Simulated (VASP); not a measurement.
## SiC (Moissanite 3C): quasiparticle gap against volume, fitted and tested on a withheld row

System: SiC (Moissanite 3C), 1 Si and 1 C in the cell, space group F-43m. From the study “SiC (Moissanite 3C): quasiparticle gap under strain”.

Method: G0W0 on PBE; plane waves and PAW (Si_GW, C_GW) (VASP 6.6.1). Settings shared by all rows: GW level G0W0, ENCUTGW 150, bands in the sums 88, NOMEGA 48, PAW datasets (Si_GW, C_GW), PAW release PBE 64, 6×6×6 k-mesh, ENCUT 440 eV, ISMEAR 0, SIGMA 0.01 eV. A straight line through gap against the logarithm of the volume has a slope of +0.35 eV for G0W0 and +0.93 eV for PBE, which is 169 % steeper; it misses the G0W0 points by up to 2 meV. A parabola through the other points puts the gap at ratio 1.03 at 2.163 eV, against 2.165 eV computed; left out in turn, the inner points are missed by up to 2 meV.

Each row is one run; the cell is scaled evenly and the fractional positions agree within 0.0002.

Results; the value marked ? is withheld:

| volume (Å³/atom) | quasiparticle gap (eV) |
| --- | --- |
| 9.7252 | 2.1302 |
| 10.036 | 2.1428 |
| 10.346 | 2.1530 |
| 10.656 | ? |
| 10.967 | 2.1710 |

What quasiparticle gap should the row at volume = 10.656 Å³/atom hold? Fit a suitable law to the other rows.

**Law.** While the same band edges bound the gap, it moves smoothly with the deformation; a parabola in u = ln(V/10.346) holds the slope and its change. In symbols, E_g = c0 + c1 u + c2 u², with quasiparticle gap in eV.

**Fit.** Least squares on 4 rows gives c0 = 2.15324, c1 = 0.336265 and c2 = -0.553002.

| volume (Å³/atom) | u | computed | fit | computed − fit |
| --- | --- | --- | --- | --- |
| 9.7252 | -0.06188 | 2.1302 | 2.13031 | -0.00011 |
| 10.036 | -0.030421 | 2.1428 | 2.14250 | 0.00030 |
| 10.346 | 0 | 2.1530 | 2.15324 | -0.00024 |
| 10.967 | 0.058291 | 2.1710 | 2.17096 | 0.00004 |

The slope at u = 0 is 0.336 eV per unit of ln V, the volume deformation potential of the gap.

**Prediction.** At volume = 10.656 Å³/atom, u = 0.029523, so the law predicts 2.16269 eV. The computed value is 2.1649 eV, 0.00221 above the prediction (0.1 % of it). The row lies between fitted rows, so this is an interpolation.

So the prediction fails: the law follows the fitted rows but not this one.

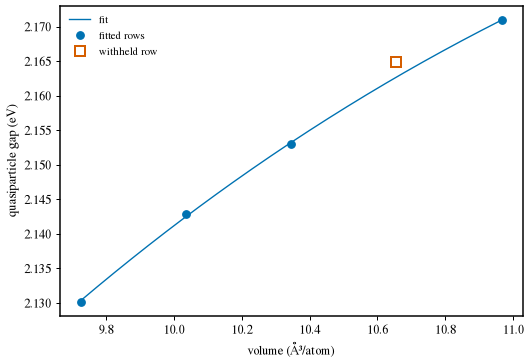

The rows, the fitted law and the withheld row.

Wall times in the study that this comes from, which may hold more runs than are used here (VASP, PBE, SiC, 2 atoms, k-mesh 6×6×6, cutoff 440 eV), all on 8 MPI ranks of Intel Xeon 6975P-C (Granite Rapids), shared host:

| run | bands | screening cutoff | runs | wall time |
| --- | --- | --- | --- | --- |
| SCF and bands | – | – | 1 | 2.6 s |
| empty bands | – | – | 5 | 1.8 to 2.2 s each |
| G0W0 | 88 | 150 eV | 5 | 25 to 26 s each |
| SCF | – | – | 4 | 1.8 to 2 s each |

Each time is that of one step. Some steps read the files of earlier runs, which need not all be listed here.

[Hosts, paths, dates, database ids (printed as entryN), source tags and the programs' standing remarks are cut or masked in the printed files.]

[Pressures printed for these runs are not shown converged in the cutoff: they can be off by several GPa and have the wrong sign.]

[In band tables of VASP the shares of atoms and orbitals are scaled to a sum of 1 inside the atoms' spheres.]
